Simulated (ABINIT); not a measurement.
## Geometry relaxation of Si (part 1 of 2)

The run: geometry relaxation of Si (P6₃/mmc, 4 atoms in the cell). Method and program: Kohn-Sham DFT of a periodic cell, r2SCAN, JTH PAW PBE v2.0, no spin polarisation (ABINIT 10.8.3).

The structure derives from a Materials Project entry.

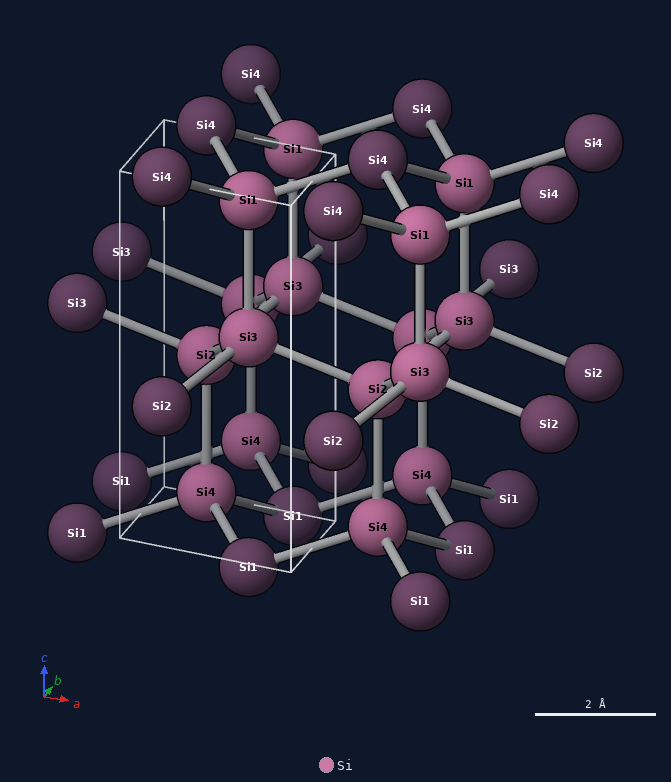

Fig. 1: The structure as given in the input (ball-and-stick view of the cell of the calculation, repeated 2 × 2 × 1, seen slightly off an axis; neighbours outside the cell are drawn fainter; atoms are numbered from 1 in the order of the input). An atom can appear more than once, as a periodic image. Near neighbours in the periodic cell (some may lie outside the picture): Si has 4 Si at 2.35 to 2.37 Å.

### Input
```
# Pseudopotentials
pp_dirpath "./"
pseudos "Si.GGA_PBE-JTH.xml"

# Structure
acell 3.8313174605 3.8313174606 6.3326220002 Angstrom
rprim
     1.0000000000     0.0000000000     0.0000000000
    -0.5000000000     0.8660254038     0.0000000000
     0.0000000000     0.0000000000     1.0000000000
ntypat 1
znucl 14
natom 4
typat 1 1 1 1
xred
     0.6666666667     0.3333333333     0.9369905000
     0.3333333333     0.6666666667     0.4369905000
     0.6666666667     0.3333333333     0.5630095000
     0.3333333333     0.6666666667     0.0630095000
chkprim 0
chksymtnons 0
tolsym 1.0e-6

# Plane-wave basis
ecut 18.0
pawecutdg 36.0

# k points
kptopt 1
ngkpt 8 8 4
nshiftk 1
shiftk 0.0 0.0 0.0

# Exchange and correlation
ixc -497498
usekden 1
pawxcdev 0

# Bands and occupations
nband 12
occopt 3
tsmear 0.05 eV

# SCF cycle
nstep 100
tolvrs 1.0e-7

# Output
iomode 3
prtwf 0
prtden 0
prteig 0
prtebands 0

# Relaxation
ionmov 2
ntime 60
tolmxf 0.0001
optcell 2
dilatmx 1.08
ecutsm 0.5
```

Command:
```bash
mpirun --bind-to none -np 4 abinit run.abi > log 2>&1
```

### Output
```
.Version 10.8.3 of ABINIT
 Symmetries : space group P6_3/m m c (#194); Bravais hP (primitive hexag.)
================================================================================
 Values of the parameters that define the memory need of the present run
     intxc =       0    ionmov =       2      iscf =      17    lmnmax =       8
     lnmax =       4     mgfft =      50  mpssoang =       2    mqgrid =    3491
     natom =       4  nloc_mem =       2    nspden =       1   nspinor =       1
    nsppol =       1      nsym =      24    n1xccc =       1    ntypat =       1
    occopt =       3   xclevel =       2
       mpw =        2517          nfft =       45000          nkpt =          30
Pmy_natom=         1
 PAW method is used; the additional fine FFT grid is defined by:
   mgfftf=        72    nfftf =    145800
================================================================================
================================================================================

--------------------------------------------------------------------------------
------------- Echo of variables that govern the present computation ------------
--------------------------------------------------------------------------------
 -outvars: echo values of preprocessed input variables --------
            acell      7.2401407018E+00  7.2401407019E+00  1.1966921239E+01 Bohr
              amu      2.80855000E+01
          chkprim           0
      chksymtnons           0
          dilatmx      1.08000000E+00
             ecut      1.80000000E+01 Hartree
           ecutsm      5.00000000E-01 Hartree
           ionmov           2
              ixc     -497498
         kptrlatt        8    0    0      0    8    0      0    0    4
          kptrlen      4.78676850E+01
            natom           4
            nband          12
            ngfft          30      30      50
          ngfftdg          45      45      72
             nkpt          30
            nstep         100
             nsym          24
            ntime          60
           ntypat           1
           occopt           3
          optcell           2
        pawecutdg      3.60000000E+01 Hartree
         pawxcdev           0
           prtden           0
        prtebands           0
           prteig           0
          prtkden           1
            prtwf           0
            rprim      1.0000000000E+00  0.0000000000E+00  0.0000000000E+00
                      -5.0000000000E-01  8.6602540380E-01  0.0000000000E+00
                       0.0000000000E+00  0.0000000000E+00  1.0000000000E+00
          spgroup         194
           tolmxf      1.00000000E-04
           tolsym      1.00000000E-06
           tolvrs      1.00000000E-07
           tsmear      1.83746611E-03 Hartree
            typat      1  1  1  1
          usekden           1
           useylm           1
           xangst      1.9156587302E+00  1.1060060836E+00  5.9336066543E+00
                      -3.3333085900E-11  2.2120121673E+00  2.7672956542E+00
                       1.9156587302E+00  1.1060060836E+00  3.5653263460E+00
                      -3.3333085900E-11  2.2120121673E+00  3.9901534592E-01
            xcart      3.6200703508E+00  2.0900485917E+00  1.1212891515E+01
                      -6.2990403282E-11  4.1800971833E+00  5.2294308958E+00
                       3.6200703508E+00  2.0900485917E+00  6.7374903435E+00
                      -6.2990403282E-11  4.1800971833E+00  7.5402972383E-01
             xred      6.6666666667E-01  3.3333333333E-01  9.3699050000E-01
                       3.3333333333E-01  6.6666666667E-01  4.3699050000E-01
                       6.6666666667E-01  3.3333333333E-01  5.6300950000E-01
                       3.3333333333E-01  6.6666666667E-01  6.3009500000E-02
            znucl       14.00000

================================================================================

 chkinp: Checking input parameters for consistency.

================================================================================
== DATASET  1 ==================================================================

--- !DatasetInfo
iteration_state: {dtset: 1, }
dimensions: {natom: 4, nkpt: 30, mband: 12, nsppol: 1, nspinor: 1, nspden: 1, mpw: 2517, }
cutoff_energies: {ecut:  18.0, pawecutdg:  36.0, }
electrons: {nelect:   1.60000000E+01, charge:   0.00000000E+00, occopt:   3.00000000E+00, tsmear:   1.83746611E-03, }
meta: {optdriver: 0, ionmov: 2, optcell: 2, iscf: 17, paral_kgb: 0, }
...

 Real(R)+Recip(G) space primitive vectors, cartesian coordinates (Bohr,Bohr^-1):
 R(1)=  7.2401407  0.0000000  0.0000000  G(1)=  0.1381189  0.0797430  0.0000000
 R(2)= -3.6200704  6.2701458  0.0000000  G(2)=  0.0000000  0.1594859  0.0000000
 R(3)=  0.0000000  0.0000000 11.9669212  G(3)=  0.0000000  0.0000000  0.0835637
 Unit cell volume ucvol=  5.4325918E+02 bohr^3
 Angles (23,13,12)=  9.00000000E+01  9.00000000E+01  1.20000000E+02 degrees

 Coarse grid specifications (used for wave-functions):

 getcut: wavevector=  0.0000  0.0000  0.0000  ngfft=  30  30  50
         ecut(hartree)=     20.995   => boxcut(ratio)=   2.01034

 Fine grid specifications (used for densities):

 getcut: wavevector=  0.0000  0.0000  0.0000  ngfft=  45  45  72
         ecut(hartree)=     41.990   => boxcut(ratio)=   2.06258

--- Pseudopotential description ------------------------------------------------
- pspini: atom type   1  psp file is ./Si.GGA_PBE-JTH.xml
 Pseudopotential format is: paw10
 basis_size (lnmax)=  4 (lmn_size=  8), orbitals=   0   0   1   1
 Spheres core radius: rc_sph= 1.90944987
 Shapefunction is BESSEL type: shapef(r,l)=aa(1,l)*jl(q(1,l)*r)+aa(2,l)*jl(q(2,l)*r)
 Radius for shape functions =  1.60149249
 Compensation charge density is not taken into account in XC energy/potential

   3.02865868E+02                                ecore*ucvol(ha*bohr**3)
--------------------------------------------------------------------------------

================================================================================

=== [ionmov= 2] Broyden-Fletcher-Goldfarb-Shanno method (forces)
================================================================================

--- Iteration: ( 1/60) Internal Cycle: (1/1)
--------------------------------------------------------------------------------

---SELF-CONSISTENT-FIELD CONVERGENCE--------------------------------------------

--- !BeginCycle
iteration_state: {dtset: 1, itime: 1, icycle: 1, }
solver: {iscf: 17, nstep: 100, nline: 4, wfoptalg: 10, }
tolerances: {tolvrs: 1.00E-07, }
...

     iter   Etot(hartree)      deltaE(h)  residm     nres2
 ETOT  1  -8.7095736403869    -8.710E+00 1.753E-02 6.456E+00
 ETOT  2  -8.6530325008926     5.654E-02 9.172E-03 1.405E+00
 ETOT  3  -8.6520794936180     9.530E-04 2.965E-03 1.934E-02
 ETOT  4  -8.6522785797744    -1.991E-04 8.702E-04 6.119E-03
 ETOT  5  -8.6523629028199    -8.432E-05 4.325E-04 9.269E-05
 ETOT  6  -8.6523932883255    -3.039E-05 3.147E-04 3.992E-05
 ETOT  7  -8.6524093067707    -1.602E-05 1.073E-04 4.187E-05
 ETOT  8  -8.6524176265258    -8.320E-06 1.930E-04 4.071E-06
 ETOT  9  -8.6524244228655    -6.796E-06 1.000E-04 8.143E-06
 ETOT 10  -8.6524295409105    -5.118E-06 1.883E-04 1.138E-06
 ETOT 11  -8.6524323512316    -2.810E-06 6.277E-05 3.373E-06
 ETOT 12  -8.6524333271215    -9.759E-07 1.005E-04 4.024E-06
 ETOT 13  -8.6524346463223    -1.319E-06 2.596E-05 3.601E-06
 ETOT 14  -8.6524346278107     1.851E-08 3.879E-05 5.604E-06
 ETOT 15  -8.6524361123470    -1.485E-06 9.002E-06 3.865E-06
 ETOT 16  -8.6524363513249    -2.390E-07 1.319E-05 4.715E-06
 ETOT 17  -8.6524377186681    -1.367E-06 2.939E-06 3.751E-06
 ETOT 18  -8.6524374146450     3.040E-07 4.290E-06 4.797E-06
 ETOT 19  -8.6524375871337    -1.725E-07 9.424E-07 5.169E-06
 ETOT 20  -8.6524378151800    -2.280E-07 1.381E-06 4.925E-06
 ETOT 21  -8.6524385170054    -7.018E-07 3.005E-07 5.198E-06
 ETOT 22  -8.6524399671406    -1.450E-06 4.461E-07 3.155E-06
 ETOT 23  -8.6524396889764     2.782E-07 1.333E-07 3.722E-06
 ETOT 24  -8.6524386727381     1.016E-06 1.423E-07 4.302E-06
 ETOT 25  -8.6524389108818    -2.381E-07 9.705E-08 4.037E-06
 ETOT 26  -8.6524412078687    -2.297E-06 1.043E-07 3.453E-06
 ETOT 27  -8.6524505923595    -9.384E-06 9.704E-07 2.127E-06
 ETOT 28  -8.6524531820553    -2.590E-06 9.389E-08 2.138E-06
 ETOT 29  -8.6524528844694     2.976E-07 1.244E-07 2.603E-06
 ETOT 30  -8.6524522503754     6.341E-07 5.544E-08 3.650E-06
 ETOT 31  -8.6524531504655    -9.001E-07 8.770E-08 2.209E-06
 ETOT 32  -8.6524467900068     6.360E-06 2.628E-07 3.947E-06
 ETOT 33  -8.6524515151238    -4.725E-06 7.672E-08 1.896E-06
 ETOT 34  -8.6524566934915    -5.178E-06 4.965E-07 3.728E-06
 ETOT 35  -8.6524608250502    -4.132E-06 5.641E-07 2.632E-06
 ETOT 36  -8.6524626064299    -1.781E-06 1.655E-07 4.393E-06
 ETOT 37  -8.6524635837289    -9.773E-07 9.392E-08 2.919E-06
 ETOT 38  -8.6524600470035     3.537E-06 1.393E-07 1.968E-06
 ETOT 39  -8.6524623994774    -2.352E-06 5.010E-08 1.109E-06
 ETOT 40  -8.6524629482919    -5.488E-07 2.801E-08 2.049E-06
 ETOT 41  -8.6524620229599     9.253E-07 1.321E-08 6.927E-06
 ETOT 42  -8.6524623369798    -3.140E-07 8.163E-09 9.630E-07
 ETOT 43  -8.6524628643520    -5.274E-07 7.488E-09 1.984E-06
 ETOT 44  -8.6524630986877    -2.343E-07 6.525E-09 1.496E-06
 ETOT 45  -8.6524646611631    -1.562E-06 8.710E-08 6.714E-07
 ETOT 46  -8.6524652607700    -5.996E-07 3.216E-08 1.626E-07
 ETOT 47  -8.6524654075505    -1.468E-07 1.404E-08 4.191E-08

 At SCF step   47       nres2   =  4.19E-08 < tolvrs=  1.00E-07 =>converged.

Result for kinetic energy density :

--------------------------------------------------------------------------------
 Total kinetic energy density [Ha/Bohr^3]
)     Maximum=    4.5389E-02  at reduced coord.    0.6667    0.3333    0.9444
)     Minimum=    1.2409E-03  at reduced coord.    0.0000    0.0000    0.2500
   Integrated=    6.0056E+00
--------------------------------------------------------------------------------

 Cartesian components of stress tensor (hartree/bohr^3)
  sigma(1 1)=  2.45551719E-06  sigma(3 2)=  0.00000000E+00
  sigma(2 2)=  2.45551709E-06  sigma(3 1)=  0.00000000E+00
  sigma(3 3)= -3.56167731E-06  sigma(2 1)=  1.55014122E-14

--- !ResultsGS
iteration_state: {dtset: 1, itime: 1, icycle: 1, }
comment   : Summary of ground state results
lattice_vectors:
- [  7.2401407,   0.0000000,   0.0000000, ]
- [ -3.6200704,   6.2701458,   0.0000000, ]
- [  0.0000000,   0.0000000,  11.9669212, ]
lattice_lengths: [   7.24014,    7.24014,   11.96692, ]
lattice_angles: [ 90.000,  90.000, 120.000, ] # degrees, (23, 13, 12)
lattice_volume:   5.4325918E+02
convergence: {deltae: -1.468E-07, res2:  4.191E-08, residm:  1.404E-08, diffor: null, }
etotal    :  -8.65246541E+00
entropy   :   0.00000000E+00
fermie    :   2.10586442E-01
cartesian_stress_tensor: # hartree/bohr^3
- [  2.45551719E-06,   1.55014122E-14,   0.00000000E+00, ]
- [  1.55014122E-14,   2.45551709E-06,   0.00000000E+00, ]
- [  0.00000000E+00,   0.00000000E+00,  -3.56167731E-06, ]
pressure_GPa:  -1.3233E-02
xred      :
- [  6.6667E-01,   3.3333E-01,   9.3699E-01, Si]
- [  3.3333E-01,   6.6667E-01,   4.3699E-01, Si]
- [  6.6667E-01,   3.3333E-01,   5.6301E-01, Si]
- [  3.3333E-01,   6.6667E-01,   6.3009E-02, Si]
cartesian_forces: # hartree/bohr
- [  1.90415409E-26,  -3.29809163E-26,   1.60283021E-04, ]
- [ -4.28434671E-26,   8.24522908E-27,   1.60283021E-04, ]
- [ -1.42811557E-26,   2.74840969E-27,  -1.60283021E-04, ]
- [  3.80830818E-26,   2.19872775E-26,  -1.60283021E-04, ]
force_length_stats: {min:   1.60283021E-04, max:   1.60283021E-04, mean:   1.60283021E-04, }
...

 Integrated electronic density in atomic spheres:
 ------------------------------------------------
 Atom  Sphere_radius  Integrated_density
    1        1.90945          1.53655124
    2        1.90945          1.53655124
    3        1.90945          1.53655124
    4        1.90945          1.53655124

---OUTPUT-----------------------------------------------------------------------

 Cartesian coordinates (xcart) [bohr]
  3.62007035084526E+00  2.09004859165618E+00  1.12128915154502E+01
 -6.29904032820023E-11  4.18009718331237E+00  5.22943089581199E+00
  3.62007035084526E+00  2.09004859165618E+00  6.73749034346435E+00
 -6.29904032820023E-11  4.18009718331237E+00  7.54029723826182E-01
 Reduced coordinates (xred)
  6.66666666666666E-01  3.33333333333333E-01  9.36990500000000E-01
  3.33333333333333E-01  6.66666666666666E-01  4.36990500000000E-01
  6.66666666666666E-01  3.33333333333333E-01  5.63009500000000E-01
  3.33333333333333E-01  6.66666666666666E-01  6.30095000000000E-02
 Cartesian forces (fcart) [Ha/bohr]; max,rms= 1.60283E-04 9.25394E-05 (free atoms)
  1.90415409181365E-26 -3.29809163228737E-26  1.60283021335603E-04
 -4.28434670658070E-26  8.24522908014454E-27  1.60283021335603E-04
 -1.42811556886023E-26  2.74840969338151E-27 -1.60283021335603E-04
  3.80830818362729E-26  2.19872775493476E-26 -1.60283021335603E-04
 Gradient of E wrt nuclear positions in reduced coordinates (gred)
 -1.37863435425505E-25  2.75726870851009E-25 -1.91809429231641E-03
  3.10192729707385E-25 -2.06795153138257E-25 -1.91809429231641E-03
  1.03397576569128E-25 -6.89317177127523E-26  1.91809429231641E-03
 -2.75726870851009E-25  2.39279843216409E-41  1.91809429231641E-03
 Scale of Primitive Cell (acell) [bohr]
  7.24014070175351E+00  7.24014070194248E+00  1.19669212392763E+01
 Real space primitive translations (rprimd) [bohr]
  7.24014070175351E+00  0.00000000000000E+00  0.00000000000000E+00
 -3.62007035097124E+00  6.27014577496855E+00  0.00000000000000E+00
  0.00000000000000E+00  0.00000000000000E+00  1.19669212392763E+01
 Unitary Cell Volume (ucvol) [Bohr^3]=  5.43259183753591E+02
 Angles (23,13,12)= [degrees]
  9.00000000000000E+01  9.00000000000000E+01  1.19999999999554E+02
 Lengths [Bohr]
  7.24014070175351E+00  7.24014070204005E+00  1.19669212392763E+01
 Stress tensor in cartesian coordinates (strten) [Ha/bohr^3]
  2.45551718562761E-06  1.55014121739508E-14  0.00000000000000E+00
  1.55014121739508E-14  2.45551709496250E-06  0.00000000000000E+00
  0.00000000000000E+00  0.00000000000000E+00 -3.56167731370449E-06
 Total energy (etotal) [Ha]= -8.65246540755053E+00

--- Iteration: ( 2/60) Internal Cycle: (1/1)
--------------------------------------------------------------------------------

---SELF-CONSISTENT-FIELD CONVERGENCE--------------------------------------------

--- !BeginCycle
iteration_state: {dtset: 1, itime: 2, icycle: 1, }
solver: {iscf: 17, nstep: 100, nline: 4, wfoptalg: 10, }
tolerances: {tolvrs: 1.00E-07, }
...

     iter   Etot(hartree)      deltaE(h)  residm     nres2
 ETOT  1  -8.6524659676737    -8.652E+00 8.733E-04 1.069E-05
 ETOT  2  -8.6524659756248    -7.951E-09 3.260E-05 1.687E-06
 ETOT  3  -8.6524659930244    -1.740E-08 2.591E-03 4.981E-08

 At SCF step    3       nres2   =  4.98E-08 < tolvrs=  1.00E-07 =>converged.

Result for kinetic energy density :
```

Run time: the r2SCAN cell relaxation behind this (4 atoms in its input) took 2 min of wall time on 4 MPI ranks of Arm Neoverse V2. The host was shared with other jobs, which can slow a run.
